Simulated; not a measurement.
# Al3Pt2: a line through an energy map

Aim: follow the energy of Al3Pt2 (P-3m1, No. 164; 5 atoms in the cell) along one coordinate, amplitude of mode 14 (336 cm⁻¹), with the other held at strain +e along z and -e/2 along x and y = −2.33 %.

Computed with an electronic-structure code (DFT PBEsol, scalar-relativistic, plane waves, PAW, unless a step's input says otherwise).

9 further runs of the same task are left out: 9 set aside as unsound or not needed.

## (1) The system as given

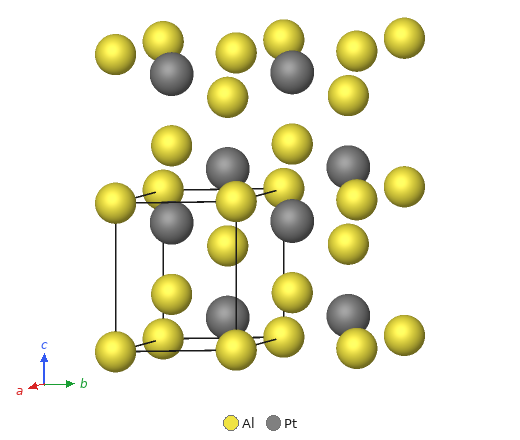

The starting structure, seen slightly off an axis (aluminium yellow, platinum grey). 1×2×2 cells are drawn. Atoms on the faces are drawn again on the opposite ones.

As a file:

```
CELL_PARAMETERS angstrom
4.20615 0.00000 0.00000
-2.10307 3.64263 0.00000
0.00000 0.00000 5.17948
ATOMIC_POSITIONS crystal
Al 0.00000 0.00000 0.00000
Al 0.33333 0.66667 0.64654
Al 0.66667 0.33333 0.35346
Pt 0.33333 0.66667 0.16447
Pt 0.66667 0.33333 0.83553
```

It goes back to an entry of the Materials Project, which need not be the stable form.

This cell was relaxed beforehand with the same method: volume 15.87 Å³/atom, gap on the mesh none (metal).

## (2) What is varied

The energy is mapped over a normal mode and a strain (zone-centre modes of the cell shown) (x along [1 0 0], y along [1 2 0], z along [0 0 1] of the conventional cell).

The axes are (1) amplitude of mode 14 (336 cm⁻¹), largest displacement in the unstrained cell: 11 values from −0.249 Å; (2) strain +e along z and -e/2 along x and y: 7 values from −7.00 %.

Nothing else is relaxed (the pattern is fixed in fractional coordinates). Energies count from the relaxed high-symmetry cell. Points are written as (first, second).

The modes come from a phonon run on the reference cell, made beforehand.

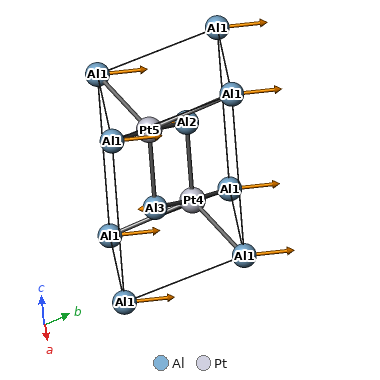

The reference structure; orange arrows give the pattern of the mode.

Displacement patterns for an amplitude of 1 (Å):

```csv
atom,x1,y1,z1
Al1,0.000,1.000,0.000
Al2,0.000,-0.146,0.000
Al3,0.000,-0.146,0.000
Pt4,0.000,-0.049,0.000
Pt5,0.000,-0.049,0.000
```

## (3) The run at (−0.249 Å, −2.33 %)

The input, input.yaml:

```yaml
crystal:
  lattice:
    - [4.2551492936, 0.0, 0.0]
    - [-2.1275746468, 3.6850673852, 0.0]
    - [0.0, 0.0, 5.0587947499]
  atoms:
    - { symbol: Al, position: [-0.0341785948, -0.0683571896, 0.0] }
    - { symbol: Al, position: [0.338319969, 0.6766399381, 0.6465371122] }
    - { symbol: Al, position: [0.6716533024, 0.3433066048, 0.3534628878] }
    - { symbol: Pt, position: [0.3350072196, 0.6700144392, 0.1644702453] }
    - { symbol: Pt, position: [0.668340553, 0.3366811059, 0.8355297547] }
basis:
  ecutwfc: 420
kpoints:
  mp_grid: { grid: [12, 12, 8] }
hamiltonian:
  xc: pbesol
scf:
  occupations: { method: gaussian, width: 0.15 }
output:
  forces: true
  stress: true
  eigenvalues: true
```

Started as:

```console
dft run input.yaml --threads 4 --pin off --max-ram 8192MiB --backend cpu --events-out ev --progress --plain --runs-dir out
```

Standard output, cut to the lines that bear on the results:

```text
Warning: RAYON_NUM_THREADS=4 ignored (pool sized by the plan → 4); use --threads N
[...]
Pseudopotentials: kind: paw
Pseudopotential: Al, paw, valence charge 3, recommended cutoff 420 eV (normal), Al.paw
Pseudopotential: Pt, paw, valence charge 18, recommended cutoff 420 eV (normal), Pt.paw
Functional definition: PBEsol
[...]
Crystal: 5 atoms, lattice volume = 79.324 Å³
Basis set: ecut = 420 eV, 1511 PW (Γ), exchange–correlation on 60×60×72 points (8 copies of the dense FFT grid, shifted against one another)
Bands: 28, of which v1, the nominal top of the filled ones, is band 23 counted from 1 (22 counted from 0)
Symmetry: 2 space group operations
Space group: Cm (ITA 8), of the structure as read, at distance tolerance 4.3e-5 Å
k-points: 320 of 1152 (time reversal used)
[...]
SCF iter   1: F=—  HF=-26345.812570 eV  |F-HF|=—  |Δ(HF+E_count)|=         —  Δρ=3.91e-3  dr2=1.38e-2  ethr=1.77e-3  ⟨swp⟩=6.1  Hψ=40290  notcnv=0
[...]
SCF iter   7: F=-26345.810380 eV  HF=-26345.810380 eV  |F-HF|=4.29e-8  |Δ(HF+E_count)|=   7.03e-9  Δρ=6.60e-6  dr2=6.36e-8  ethr=2.22e-10  ⟨swp⟩=4.1  Hψ=29497  notcnv=0
[...]
SCF converged after 7 iterations
Free energy (F): -26345.810380 eV
[...]
E sigma→0 (E₀):  -26345.804648 eV
Entropy (-TS):   -0.011463 eV (-2.293 meV/atom)
Fermi energy:    13.698354 eV
[...]
--- Forces (eV/Å), atoms counted from 1 ---
  atom   1  Al     0.00000000     2.86131533     0.10168122
  atom   2  Al    -0.00000000    -0.36865689     0.11017056
  atom   3  Al     0.00000000    -0.44430119    -0.08690030
  atom   4  Pt     0.00000000    -0.56003790    -0.07632303
  atom   5  Pt    -0.00000000    -1.48828748    -0.04869485
[...]
--- Stress (GPa, compression-positive) ---
       -0.326912      -0.000000       0.000000
       -0.000000       2.309779       1.245228
        0.000000       1.245228       7.720321
  P = ⅓ Tr σ = 3.2344 GPa (32.344 kbar)
--- Band table (eV; the first three rows and the last of 320) ---
  k-point 0: bands = ["-85.3986", "-85.3908", "-39.6907", "-39.6535", "-39.6464", "-39.6009", "-39.5182", "-39.5133", "2.6416", "6.6085", "7.6341", "7.8432", "8.1992", "8.5009", "8.5635", "9.6803", "9.7355", "10.8572", "10.8727", "11.1227", "11.6679", "14.9116", "14.9704", "16.5025", [...]
[...]
```

Run time: 16 s. Hardware: 4 threads of Arm Neoverse V2, shared host; peak memory 0.75 GiB.

Energy on the map's scale: 0.419 eV.

## (4) The run at (−0.199 Å, −2.33 %)

The input, input.yaml:

```yaml
crystal:
  lattice:
    - [4.2551492936, 0.0, 0.0]
    - [-2.1275746468, 3.6850673852, 0.0]
    - [0.0, 0.0, 5.0587947499]
  atoms:
    - { symbol: Al, position: [-0.0273428758, -0.0546857517, 0.0] }
    - { symbol: Al, position: [0.3373226419, 0.6746452838, 0.6465371122] }
    - { symbol: Al, position: [0.6706559752, 0.3413119505, 0.3534628878] }
    - { symbol: Pt, position: [0.3346724424, 0.6693448847, 0.1644702453] }
    - { symbol: Pt, position: [0.6680057757, 0.3360115514, 0.8355297547] }
basis:
  ecutwfc: 420
kpoints:
  mp_grid: { grid: [12, 12, 8] }
hamiltonian:
  xc: pbesol
scf:
  occupations: { method: gaussian, width: 0.15 }
output:
  forces: true
  stress: true
  eigenvalues: true
```

Started as:

```console
dft run input.yaml --threads 4 --pin off --max-ram 8192MiB --backend cpu --events-out ev --progress --plain --runs-dir out
```

Standard output, cut to the lines that bear on the results:

```text
Warning: RAYON_NUM_THREADS=4 ignored (pool sized by the plan → 4); use --threads N
[...]
Pseudopotentials: kind: paw
Pseudopotential: Al, paw, valence charge 3, recommended cutoff 420 eV (normal), Al.paw
Pseudopotential: Pt, paw, valence charge 18, recommended cutoff 420 eV (normal), Pt.paw
Functional definition: PBEsol
[...]
Crystal: 5 atoms, lattice volume = 79.324 Å³
Basis set: ecut = 420 eV, 1511 PW (Γ), exchange–correlation on 60×60×72 points (8 copies of the dense FFT grid, shifted against one another)
Bands: 28, of which v1, the nominal top of the filled ones, is band 23 counted from 1 (22 counted from 0)
Symmetry: 2 space group operations
Space group: Cm (ITA 8), of the structure as read, at distance tolerance 4.3e-5 Å
k-points: 320 of 1152 (time reversal used)
[...]
SCF iter   1: F=—  HF=-26345.949856 eV  |F-HF|=—  |Δ(HF+E_count)|=         —  Δρ=3.88e-3  dr2=1.34e-2  ethr=1.77e-3  ⟨swp⟩=6.1  Hψ=40279  notcnv=0
[...]
SCF iter   7: F=-26345.947838 eV  HF=-26345.947838 eV  |F-HF|=3.69e-8  |Δ(HF+E_count)|=   7.57e-9  Δρ=5.96e-6  dr2=5.32e-8  ethr=2.22e-10  ⟨swp⟩=4.1  Hψ=29697  notcnv=0
[...]
SCF converged after 7 iterations
Free energy (F): -26345.947838 eV
[...]
E sigma→0 (E₀):  -26345.942104 eV
Entropy (-TS):   -0.011468 eV (-2.294 meV/atom)
Fermi energy:    13.701573 eV
[...]
--- Forces (eV/Å), atoms counted from 1 ---
  atom   1  Al     0.00000000     2.21546056     0.05081640
  atom   2  Al    -0.00000000    -0.29959210     0.12741487
  atom   3  Al     0.00000000    -0.34727196    -0.11560844
  atom   4  Pt     0.00000000    -0.49443734    -0.14562373
  atom   5  Pt    -0.00000000    -1.07414010     0.08294045
[...]
--- Stress (GPa, compression-positive) ---
       -0.994459      -0.000000       0.000000
       -0.000000       0.657290       0.778866
        0.000000       0.778866       7.157434
  P = ⅓ Tr σ = 2.2734 GPa (22.734 kbar)
--- Band table (eV; the first three rows and the last of 320) ---
[... band rows left out ...]
[...]
```

It took 16 s on 4 threads of Arm Neoverse V2, shared host; peak memory 0.74 GiB.

On the map this point reads 0.281 eV.

## (5) The run at (−0.149 Å, −2.33 %)

The input, input.yaml:

```yaml
crystal:
  lattice:
    - [4.2551492936, 0.0, 0.0]
    - [-2.1275746468, 3.6850673852, 0.0]
    - [0.0, 0.0, 5.0587947499]
  atoms:
    - { symbol: Al, position: [-0.0205071569, -0.0410143138, 0.0] }
    - { symbol: Al, position: [0.3363253148, 0.6726506295, 0.6465371122] }
    - { symbol: Al, position: [0.6696586481, 0.3393172962, 0.3534628878] }
    - { symbol: Pt, position: [0.3343376651, 0.6686753302, 0.1644702453] }
    - { symbol: Pt, position: [0.6676709984, 0.3353419969, 0.8355297547] }
basis:
  ecutwfc: 420
kpoints:
  mp_grid: { grid: [12, 12, 8] }
hamiltonian:
  xc: pbesol
scf:
  occupations: { method: gaussian, width: 0.15 }
output:
  forces: true
  stress: true
  eigenvalues: true
```

Started as:

```console
dft run input.yaml --threads 4 --pin off --max-ram 8192MiB --backend cpu --events-out ev --progress --plain --runs-dir out
```

Standard output, cut to the lines that bear on the results:

```text
Warning: RAYON_NUM_THREADS=4 ignored (pool sized by the plan → 4); use --threads N
[...]
Pseudopotentials: kind: paw
Pseudopotential: Al, paw, valence charge 3, recommended cutoff 420 eV (normal), Al.paw
Pseudopotential: Pt, paw, valence charge 18, recommended cutoff 420 eV (normal), Pt.paw
Functional definition: PBEsol
[...]
Crystal: 5 atoms, lattice volume = 79.324 Å³
Basis set: ecut = 420 eV, 1511 PW (Γ), exchange–correlation on 60×60×72 points (8 copies of the dense FFT grid, shifted against one another)
Bands: 28, of which v1, the nominal top of the filled ones, is band 23 counted from 1 (22 counted from 0)
Symmetry: 2 space group operations
Space group: Cm (ITA 8), of the structure as read, at distance tolerance 4.3e-5 Å
k-points: 320 of 1152 (time reversal used)
[...]
SCF iter   1: F=—  HF=-26346.053640 eV  |F-HF|=—  |Δ(HF+E_count)|=         —  Δρ=3.87e-3  dr2=1.31e-2  ethr=1.77e-3  ⟨swp⟩=6.1  Hψ=40281  notcnv=0
[...]
SCF iter   7: F=-26346.051743 eV  HF=-26346.051743 eV  |F-HF|=2.44e-8  |Δ(HF+E_count)|=   3.51e-9  Δρ=4.73e-6  dr2=3.62e-8  ethr=2.22e-10  ⟨swp⟩=8.2  Hψ=37906  notcnv=0
[...]
SCF converged after 7 iterations
Free energy (F): -26346.051743 eV
[...]
E sigma→0 (E₀):  -26346.046031 eV
Entropy (-TS):   -0.011425 eV (-2.285 meV/atom)
Fermi energy:    13.704389 eV
[...]
--- Forces (eV/Å), atoms counted from 1 ---
  atom   1  Al     0.00000000     1.61958898     0.02102335
  atom   2  Al    -0.00000000    -0.22831288     0.14165286
  atom   3  Al     0.00000000    -0.25480887    -0.13670535
  atom   4  Pt     0.00000000    -0.40831996    -0.20278489
  atom   5  Pt    -0.00000000    -0.72813727     0.17676805
[...]
--- Stress (GPa, compression-positive) ---
       -1.522406      -0.000000       0.000000
       -0.000000      -0.608942       0.430312
        0.000000       0.430311       6.731926
  P = ⅓ Tr σ = 1.5335 GPa (15.335 kbar)
--- Band table (eV; the first three rows and the last of 320) ---
[... band rows left out ...]
[...]
```

Run time: 15 s. Hardware: 4 threads of Arm Neoverse V2, shared host; peak memory 0.74 GiB.

On the map this point reads 0.177 eV.

## (6) Changed: ecutwfc 200 eV, lower_state_search standard, dr2_threshold 1.0e-08

input.yaml: that of step 5 with these lines changed.

```diff
@@ -12,3 +12,3 @@
 basis:
-  ecutwfc: 420
+  ecutwfc: "200 eV"
 kpoints:
@@ -19,5 +19,7 @@
   occupations: { method: gaussian, width: 0.15 }
+  lower_state_search: standard
+  convergence: { dr2_threshold: 1.0e-08 }
 output:
   forces: true
+  eigenvalues: true
   stress: true
-  eigenvalues: true
```

Started as:

```console
dft run input.yaml --threads 4 --pin off --max-ram 8192MiB --backend cpu --events-out ev --progress --plain --runs-dir out
```

Standard output, cut to the lines that bear on the results:

```text
Warning: basis.ecutwfc = 200 eV is below the records' recommended 420 eV, and the density's cutoff is lower with it unless basis.ecutrho_ratio is high enough to keep the records' density cutoff: compare with a run at a higher cutoff
Warning: output.stress: scf.convergence.dr2_threshold = 1e-8 eV is looser than the 5e-10 eV advised for a printed stress (1e-10 eV for each atom of the cell: 5). What an SCF threshold leaves in a stress goes as its square root, and in the free energy as the threshold itself, and one [...]
Warning: RAYON_NUM_THREADS=4 ignored (pool sized by the plan → 4); use --threads N
[...]
Pseudopotentials: kind: paw
Pseudopotential: Al, paw, valence charge 3, recommended cutoff 420 eV (normal), Al.paw
Pseudopotential: Pt, paw, valence charge 18, recommended cutoff 420 eV (normal), Pt.paw
Functional definition: PBEsol
[...]
Crystal: 5 atoms, lattice volume = 79.324 Å³
Basis set: ecut = 200 eV, 515 PW (Γ), exchange–correlation on 40×40×48 points (8 copies of the dense FFT grid, shifted against one another)
Bands: 28, of which v1, the nominal top of the filled ones, is band 23 counted from 1 (22 counted from 0)
Symmetry: 2 space group operations
Space group: Cm (ITA 8), of the structure as read, at distance tolerance 4.3e-5 Å
k-points: 320 of 1152 (time reversal used)
[...]
SCF iter   1: F=—  HF=-26326.067656 eV  |F-HF|=—  |Δ(HF+E_count)|=         —  Δρ=1.00e-1  dr2=5.04e0  ethr=1.77e-3  ⟨swp⟩=6.1  Hψ=38938  notcnv=0
[...]
SCF iter   9: F=-26324.246470 eV  HF=-26324.246470 eV  |F-HF|=4.66e-10  |Δ(HF+E_count)|=   8.49e-9  Δρ=8.29e-7  dr2=8.19e-10  ethr=2.22e-11  ⟨swp⟩=9.0  Hψ=34583  notcnv=0
[...]
SCF converged after 9 iterations
Free energy (F): -26324.246470 eV
[...]
E sigma→0 (E₀):  -26324.240721 eV
Entropy (-TS):   -0.011498 eV (-2.300 meV/atom)
Fermi energy:    13.919170 eV
[...]
--- Forces (eV/Å), atoms counted from 1 ---
  atom   1  Al     0.00000000     1.58259491     0.03147439
  atom   2  Al    -0.00000000    -0.21750090     0.37224100
  atom   3  Al     0.00000000    -0.22638117    -0.36252150
  atom   4  Pt     0.00000000    -0.33796306     0.13026049
  atom   5  Pt    -0.00000000    -0.80084859    -0.17145355
[...]
--- Stress (GPa, compression-positive) ---
       -0.750214      -0.000000       0.000000
       -0.000000       0.914041       0.696562
        0.000000       0.696562       8.093135
  P = ⅓ Tr σ = 2.7523 GPa (27.523 kbar)
--- Band table (eV; the first three rows and the last of 320) ---
[... band rows left out ...]
[...]
```

Run time: 7 s. Hardware: 4 threads of Arm Neoverse V2, shared host; peak memory 0.5 GiB.

```csv
run,ending,energy change,pressure (GPa),gap (eV),force (eV/Å),cycles,time
step 5,converged,0,1.5,0.00,1.62,7,15 s
variant,converged,+4.36 eV/atom,2.8,0.00,1.58,9,7 s
```

Changing the cutoff, search for lower states and convergence setting moves the energy by +4.36 eV/atom, and the pressure goes from 1.5 to 2.8 GPa and the largest force goes from 1.62 to 1.58 eV/Å. The log warns that the cutoff is under what these potentials recommend, so the shift holds truncation error. Cost: 9 SCF cycles against 7, 7 s against 15 s.

[end of part 1 of 2]
